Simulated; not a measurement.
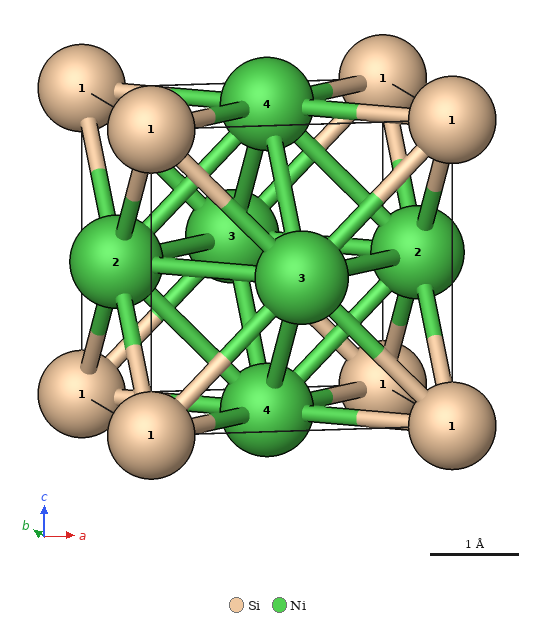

Figure 1. The structure as given in the input (ball-and-stick view of the cell of the calculation, seen slightly off an axis; atoms are numbered from 1 in the order of the input). An atom can appear more than once, as a periodic image. Near neighbours in the periodic cell (some may lie outside the picture): Si has 12 Ni at 2.50 Å; Ni has 8 Ni at 2.50 Å and 4 Si at 2.50 Å.

Run report: Ni₃Si, single-point calculation

The run: single-point calculation of Ni₃Si (4 atoms in the cell). Method and program: DFT PBE, scalar-relativistic, plane waves, PAW, spin-polarised.

The structure derives from an entry of the Crystallography Open Database. Figures and captions count atoms from 1; the log counts them from 0 in places.

### Input
```yaml
crystal:
  lattice:
    - [3.542, 0.0, 0.0]
    - [0.0, 3.542, 0.0]
    - [0.0, 0.0, 3.542]
  atoms:
    - { symbol: Si, position: [0.0, 0.0, 0.0] }
    - { symbol: Ni, position: [0.0, 0.5, 0.5], spin: 2.0 }
    - { symbol: Ni, position: [0.5, 0.0, 0.5], spin: 2.0 }
    - { symbol: Ni, position: [0.5, 0.5, 0.0], spin: 2.0 }
basis:
  ecutwfc: 420
kpoints:
  mp_grid: { grid: [6, 6, 6] }
hamiltonian:
  xc: pbe
scf:
  occupations: { method: gaussian, width: 0.1 }
  lower_state_search: "off"
output:
  forces: true
  stress: true
  eigenvalues: true
  populations: true
magnetization:
  spin_polarized: true
```

Run on 4 threads of Intel Xeon (Granite Rapids), 32 GiB of memory available, shared host.

Launch command:
```bash
dft run input.yaml --threads 4 --pin off --max-ram 11264MiB --backend cpu --events-out ev --progress --plain --runs-dir out
```

### The program's output
```
Engine: dft, x86_64-unknown-linux-gnu
Pseudopotentials: kind: paw
Pseudopotential: Si, paw, valence charge 4, recommended cutoff 420 eV (normal), Si.paw
Pseudopotential: Ni, paw, valence charge 18, recommended cutoff 420 eV (normal), Ni.paw
Functional definition: PBE
  parameter kappa = 0.804
  parameter beta = 0.06672455060314922
  exchange = pbe_x(kappa = kappa, mu = beta*pi^2/3)
  correlation = pbe_c(beta = beta)
Crystal: 4 atoms, lattice volume = 44.437 Å³
Basis set: ecut = 420 eV, 895 PW (Γ), exchange–correlation on 48×48×48 points (8 copies of the dense FFT grid, shifted against one another)
Bands: 39, of which v1, the nominal top of the filled ones, is band 29 counted from 1 (28 counted from 0)
Symmetry: 48 space group operations
Space group: Pm-3m (ITA 221), of the structure as read, at distance tolerance 3.5e-5 Å
Magnetic group: BNS 221.92 (UNI 1594), of the structure as read, at distance tolerance 3.5e-5 Å
k-points: 20 of 216
Non-local potential: Si, projectors of the file, l = 0: 2, l = 1: 2, l = 2: 2
Non-local potential: Ni, projectors of the file, l = 0: 3, l = 1: 2, l = 2: 3, l = 3: 1
PAW form: soft (Blöchl's): semilocal exchange-correlation on the pseudo side does not see the compensation charge
PAW one-centre angular grid: Si, 110 points (default); XC on 64 Gauss nodes
PAW one-centre angular grid: Ni, 590 points (default); XC on 64 Gauss nodes
Initial density: superposition of atomic densities (chi_scale 0.1, normalization cell)
Starting moments: Σ|m| = 6 μB on 3 of 4 sites
Initial wavefunctions: pseudopotential atomic-orbital guess
Functional: x = pbe(κ = 0.804, μ = 0.2195149727645171), c = pbe(β = 0.06672455060314922)
SCF iter   1: F=—  HF=-18155.562071 eV  |F-HF|=—  |Δ(HF+E_count)|=         —  Δρ=1.81e-1 (↑1.23e-1 ↓1.81e-1)  dr2=1.97e0  dr2_m=9.24e0  M=1.626 μB ∫|m|=2.287 μB  β_m=0.30  ethr=3.10e-3  ⟨swp⟩=6.2  Hψ=5731  notcnv=0
Mixer restart at iter 1: flushing history
preconditioner: auto → Kerker (q_TF=auto, 2.852 Å⁻¹)  [metal: Δε(μ)=0.088 eV  Ē_g=10.454 eV  σ=0.100 eV  W_gap=0.46  n_scr=18 (ndim 8)  ℏωp=32.5 eV  f_vac=0.000  D(μ)=2.03/eV (n_scr^D=18)]
spin=Collinear: Kerker preconditioning applied to the charge; magnetization (m = ρ↑ − ρ↓) channel mixes plain (no charge-response kernel on spin).
spin-set hold released at iteration 1 (the charge has settled, or the pull on large starting moments outlasts its swing): the magnetisation degrees of freedom join the quasi-Newton model from the next iteration; the mixer history was flushed
SCF iter   2: F=—  HF=-18155.999712 eV  |F-HF|=—  |Δ(HF+E_count)|=   4.38e-1  Δρ=1.17e-1 (↑1.07e-1 ↓1.17e-1)  dr2=5.33e-1  dr2_m=5.05e0  M=1.535 μB ∫|m|=2.164 μB  β_m=0.65  ethr=3.10e-3  ⟨swp⟩=2.0  Hψ=2122  notcnv=0  defer=138
SCF iter   3: F=—  HF=-18157.648782 eV  |F-HF|=—  |Δ(HF+E_count)|=    1.65e0  Δρ=1.32e-1 (↑2.47e-2 ↓1.32e-1)  dr2=6.31e0  dr2_m=1.36e0  M=0.373 μB ∫|m|=0.911 μB  β_m=0.51  ethr=9.20e-4  ⟨swp⟩=3.1  Hψ=3056  notcnv=0  defer=138
SCF iter   4: F=—  HF=-18156.706592 eV  |F-HF|=—  |Δ(HF+E_count)|=   9.42e-1  Δρ=2.47e-2 (↑2.47e-2 ↓1.85e-2)  dr2=2.40e-2  dr2_m=1.78e-1  M=0.291 μB ∫|m|=0.696 μB  β_m=0.75  ethr=9.20e-4  ⟨swp⟩=3.0  Hψ=3551  notcnv=0  defer=132
SCF iter   5: F=—  HF=-18156.769436 eV  |F-HF|=—  |Δ(HF+E_count)|=   6.28e-2  Δρ=8.39e-3 (↑8.39e-3 ↓7.39e-3)  dr2=4.91e-2  dr2_m=7.07e-3  M=0.124 μB ∫|m|=0.293 μB  β_m=0.88  ethr=4.14e-5  ⟨swp⟩=2.0  Hψ=2763  notcnv=0  defer=132
SCF iter   6: F=—  HF=-18156.777393 eV  |F-HF|=—  |Δ(HF+E_count)|=   7.96e-3  Δρ=4.47e-3 (↑4.47e-3 ↓1.87e-3)  dr2=2.22e-3  dr2_m=4.03e-3  M=0.077 μB ∫|m|=0.142 μB  β_m=0.86  ethr=4.14e-5  ⟨swp⟩=1.8  Hψ=2041  notcnv=0  defer=132
SCF iter   7: F=—  HF=-18156.778609 eV  |F-HF|=—  |Δ(HF+E_count)|=   1.22e-3  Δρ=1.60e-3 (↑6.17e-4 ↓1.60e-3)  dr2=6.40e-4  dr2_m=3.04e-4  M=0.030 μB ∫|m|=0.055 μB  β_m=0.93  ethr=3.82e-6  ⟨swp⟩=2.3  Hψ=2293  notcnv=0  defer=132
SCF iter   8: F=—  HF=-18156.778748 eV  |F-HF|=—  |Δ(HF+E_count)|=   1.39e-4  Δρ=4.95e-4 (↑4.95e-4 ↓4.76e-4)  dr2=3.96e-6  dr2_m=9.19e-5  M=0.010 μB ∫|m|=0.018 μB  β_m=0.95  ethr=1.10e-6  ⟨swp⟩=2.1  Hψ=2133  notcnv=0  defer=132
SCF iter   9: F=—  HF=-18156.778774 eV  |F-HF|=—  |Δ(HF+E_count)|=   2.58e-5  Δρ=2.05e-4 (↑2.05e-4 ↓1.03e-4)  dr2=3.28e-5  dr2_m=1.64e-6  M=0.002 μB ∫|m|=0.003 μB  β_m=0.97  ethr=6.83e-9  ⟨swp⟩=2.2  Hψ=2639  notcnv=0  defer=132
SCF iter  10: F=—  HF=-18156.778767 eV  |F-HF|=—  |Δ(HF+E_count)|=   6.80e-6  Δρ=1.62e-4 (↑1.06e-4 ↓1.62e-4)  dr2=1.66e-6  dr2_m=7.03e-6  M=-0.004 μB ∫|m|=0.006 μB  β_m=0.88  ethr=6.83e-9  ⟨swp⟩=2.1  Hψ=2333  notcnv=0  defer=132
SCF iter  11: F=—  HF=-18156.778770 eV  |F-HF|=—  |Δ(HF+E_count)|=   2.37e-6  Δρ=4.53e-5 (↑4.53e-5 ↓2.67e-5)  dr2=1.47e-7  dr2_m=5.16e-7  M=-0.001 μB ∫|m|=0.002 μB  β_m=0.94  ethr=2.87e-9  ⟨swp⟩=2.0  Hψ=2207  notcnv=0  defer=132
iter 12 did not close the SCF: its close was put off for a magnetic moment that had not settled (scf_convergence_deferred on its scf_iter line)
SCF iter  12: F=-18156.778770 eV  HF=-18156.778770 eV  |F-HF|=2.01e-9  |Δ(HF+E_count)|=   2.38e-7  Δρ=4.45e-6 (↑3.03e-6 ↓4.45e-6)  dr2=5.66e-9  dr2_m=4.93e-9  M=0.000 μB ∫|m|=0.000 μB  β_m=0.97  ethr=1.72e-10  ⟨swp⟩=9.5  Hψ=7339  notcnv=0
iter 13 did not close the SCF: its close was put off for a magnetic moment that had not settled (scf_convergence_deferred on its scf_iter line)
SCF iter  13: F=-18156.778770 eV  HF=-18156.778770 eV  |F-HF|=1.16e-10  |Δ(HF+E_count)|=   1.04e-9  Δρ=8.80e-7 (↑8.80e-7 ↓6.43e-7)  dr2=2.84e-10  dr2_m=1.87e-10  M=0.000 μB ∫|m|=0.000 μB  β_m=0.99  ethr=9.75e-12  ⟨swp⟩=1.9  Hψ=4128  notcnv=0
SCF iter  14: F=-18156.778770 eV  HF=-18156.778770 eV  |F-HF|=7.28e-12  |Δ(HF+E_count)|=    0.00e0  Δρ=9.90e-8 (↑6.99e-8 ↓9.90e-8)  dr2=7.18e-12  dr2_m=5.48e-13  M=0.000 μB ∫|m|=0.000 μB  ethr=1.00e-12  ⟨swp⟩=1.0  Hψ=3645  notcnv=0
WARN: the starting moments were not kept: the SCF closed with an absolute magnetisation of 1.1e-6 μB, where they sum to 6 μB in size (3 sites). That is at most 0.1 of that sum. Measured as dr2_m measures the in/out step, that magnetisation stands 9.7e-13 eV from none, at or under the dr2_threshold of 1.0e-7 eV: it is no larger than a step whose dr2_m would equal this threshold. The system may hold no moment; this SCF shows only that its start led to no more than that. To try another start: raise the starting moments (crystal.atoms[].spin, magnetization.per_species, magnetization.initial_magnetization, or on a non-collinear deck that types none of these the spinor_matrix: blocks that start its atoms; where the total moment is fixed, keep their sum and leave initial_magnetization as it is; typed ones take the place of any that the run laid by itself, positive ones on a crystal's lanthanoids without a Hubbard term where scf.initial_density.shell_occupations: [] is typed) or, if the notice of its spin-set hold's release reads "site moments contracting" or "site moments show no strong build", lengthen the hold (scf.mixing.spin_hold: { on: { confirm: 4 } }). Each may lead to a state that holds a moment. A second SCF, from the converged charge density, with the starting moments and any scf.initial_density.shell_occupations laid on it anew, would have followed, and was not run: the deck does not ask for one (magnetization.retry_lost_moments is false, the default). To let it run, set magnetization.retry_lost_moments: true and run the deck again, where that key's refused combinations let it; where memory then withholds it, that run's warning says so.
SCF 1 converged in 14 iterations: F = -18156.778770 eV  dr2 = 7.18e-12
  greatest PAW one-centre occupation: 1.001 electrons in one spin orbital (limit 2), on the Ni atom at site 1 (counted from 0), in its partial waves of l = 1
```

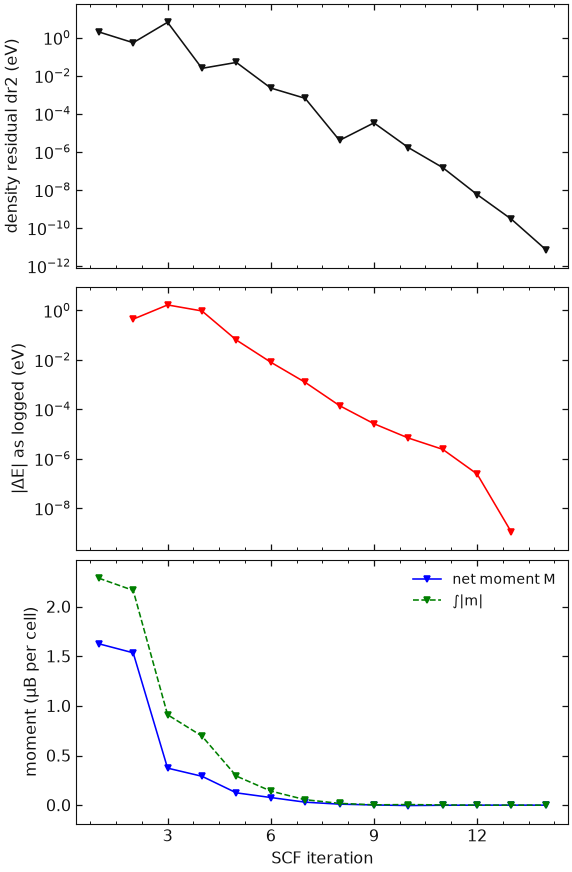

Figure 2. Convergence of the self-consistent field: density residual dr2, size of the energy change and magnetic moment against the SCF iteration. The residual falls unevenly and jumps up by a factor of two or more 3 times on the way down. The net moment goes from 1.6 to 0.0 μB per cell, and ∫|m| falls to zero.

```
SCF converged after 14 iterations
Magnetization: 0.0000 μB (29.0000 up, 29.0000 down)
Absolute magnetization: 0.0000 μB (∫|ρ↑−ρ↓|, with the PAW one-centre terms)
Spin contamination: 0.0000 ħ² per cell (⟨S²⟩ above its minimum at these occupations)
Per-site moments (μB) at R_I (Å): [(1.5035254462158987e-8, 1.0331360403221348), (3.0763738577231613e-7, 1.0331360403221348), (3.0763738627684707e-7, 1.0331360403221348), (3.076373855747806e-7, 1.0331360403221348)]
Free energy (F): -18156.778770 eV
Harris-Foulkes:  -18156.778770 eV  (|F-HF|=7.28e-12)
Internal energy: -18156.769876 eV  (E = F + TS)
E sigma→0 (E₀):  -18156.774323 eV
Entropy (-TS):   -0.008894 eV (-2.223 meV/atom)
Fermi energy:    16.871301 eV
--- Per-component energies (eV) ---
  E_band       = -877.698112
  E_kinetic    = 893.222547
  E_local      = -11767.481181  (includes V_loc(G=0)·N_el)
  E_nonlocal   = 1932.809934
  E_hartree    = 5012.950357
  E_xc         = -311.879560
  E_vxc        = -378.003807  (∫ρ·V_xc dr)
  E_paw        = -5404.826526  (= ΣΔE_a)
  E_vpaw       = -1584.147661  (= ΣTr[D̂ρ^β])
  E_aug_tail   = 0.001307  (compensation charges beyond the density's cutoff)
  E_ewald      = -8511.566755
  E_smearing   = -0.008894  (= −TS)
  E_closure    = -0.000000  (closes the sum)
  Σ components = -18156.778770   (vs F -18156.778770, Δ=0.00e0)
--- Forces (eV/Å), atoms counted from 1 ---
  atom   1  Si    -0.00000000     0.00000000    -0.00000000
  atom   2  Ni     0.00000000    -0.00000000     0.00000000
  atom   3  Ni     0.00000000    -0.00000000     0.00000000
  atom   4  Ni    -0.00000000     0.00000000     0.00000000
  max |Σ_I F_I| component: 6.03e-29 eV/Å
--- Stress (GPa, compression-positive) ---
       -6.001916      -0.000000       0.000000
       -0.000000      -6.001916       0.000000
        0.000000       0.000000      -6.001916
  P = ⅓ Tr σ = -6.0019 GPa (-60.019 kbar)
--- Band table (eV; the first three rows and the last of 40) ---
  k-point 0 ↑: bands = ["-86.2642", "-86.2330", "-86.2330", "-46.7298", "-46.7298", "-46.7298", "-46.6810", "-46.6810", "-46.6810", "-46.5278", "-46.5278", "-46.5278", "5.1059", "12.1182", "12.9483", "12.9483", "13.4524", "13.4524", "13.4524", "15.3733", "15.3733", "15.3733", "15.9523", "15.9523", "15.9523", "16.2601", "16.2601", "16.5778", "16.8904", "16.8904", "16.8904", "21.3674", "23.0080", "23.0080", "27.1299", "27.1299", "27.1299", "30.5650", "30.5650"]
  k-point 1 ↑: bands = ["-86.2623", "-86.2348", "-86.2330", "-46.7255", "-46.7255", "-46.7240", "-46.6824", "-46.6824", "-46.6813", "-46.5344", "-46.5306", "-46.5306", "5.4205", "12.0058", "12.5984", "13.1668", "13.4157", "13.4157", "13.5410", "14.9432", "14.9432", "15.2772", "15.3019", "16.0806", "16.0806", "16.1993", "16.2618", "16.4526", "16.8907", "17.4961", "17.4961", "21.8071", "22.9564", "24.0704", "26.0342", "26.0342", "26.5422", "29.3703", "29.3703"]
  k-point 2 ↑: bands = ["-86.2575", "-86.2396", "-86.2330", "-46.7150", "-46.7150", "-46.7111", "-46.6869", "-46.6869", "-46.6821", "-46.5490", "-46.5366", "-46.5366", "6.2947", "10.4602", "12.8587", "13.2943", "13.2943", "13.7089", "13.7572", "14.7250", "14.7250", "14.9835", "15.0457", "15.7994", "15.7994", "15.8561", "16.0456", "16.3196", "16.8914", "18.9894", "18.9894", "21.8379", "22.8267", "23.6688", "23.6688", "24.5980", "27.7762", "28.2963", "30.4508"]
  k-point 19 ↓: bands = ["-86.2433", "-86.2433", "-86.2433", "-46.7526", "-46.7526", "-46.7526", "-46.6751", "-46.6328", "-46.6328", "-46.6328", "-46.4977", "-46.4977", "8.8343", "12.7097", "12.7097", "12.7097", "13.1951", "13.1951", "13.1951", "14.7385", "14.7385", "14.7385", "15.4694", "15.4694", "15.4694", "15.6708", "15.6708", "16.4271", "16.6627", "16.6627", "16.6627", "17.9426", "20.7105", "20.7105", "20.7105", "33.1001", "33.1001", "33.4016", "33.4016"]
--- Löwdin populations: 4 sites ---
  site symbol       q [e]    m [muB]
     0     Si      4.4155    -0.0000
     1     Ni     17.6321     0.0000
     2     Ni     17.6321     0.0000
     3     Ni     17.6321     0.0000
  spilling = 0.011868 (of n_electrons = 58.000000)
```

### File populations.tsv
```
# site	symbol	l	j	q_up	q_dn
# orbitals = lowdin
# n_electrons = 58.000000
# spilling = 0.011868
0	Si	0_3S	-	0.737201	0.737201
0	Si	1_3P	-	1.470543	1.470543
1	Ni	0_3S	-	0.996509	0.996509
1	Ni	0_4S	-	0.370510	0.370510
1	Ni	1_3P	-	2.998289	2.998289
1	Ni	2_3D	-	4.450720	4.450720
2	Ni	0_3S	-	0.996509	0.996509
2	Ni	0_4S	-	0.370510	0.370510
2	Ni	1_3P	-	2.998289	2.998289
2	Ni	2_3D	-	4.450720	4.450720
3	Ni	0_3S	-	0.996509	0.996509
3	Ni	0_4S	-	0.370510	0.370510
3	Ni	1_3P	-	2.998289	2.998289
3	Ni	2_3D	-	4.450720	4.450720
```

### Key numbers

- outcome: converged
- space group (tolerance 0.01 Å): Pm-3m (221)
- electrons treated: 58
- free energy: −18156.7788 eV
- Fermi energy: 16.871 eV
- gap on the k-point mesh: none (metallic)
- net moment of the cell: 0.00 μB
- integrated absolute moment: 0.00 μB
- pressure: −6.00 GPa
- largest force (length of the vector): under 0.001 eV/Å
- wall time: 0.95 s (CPU time 3.1 s)
- peak memory: 0.42 GiB

### Notes

Warnings of the run: some starting moments were not kept. The cell is under a tension of 6.0 GPa at this level, so it is not at its equilibrium volume.
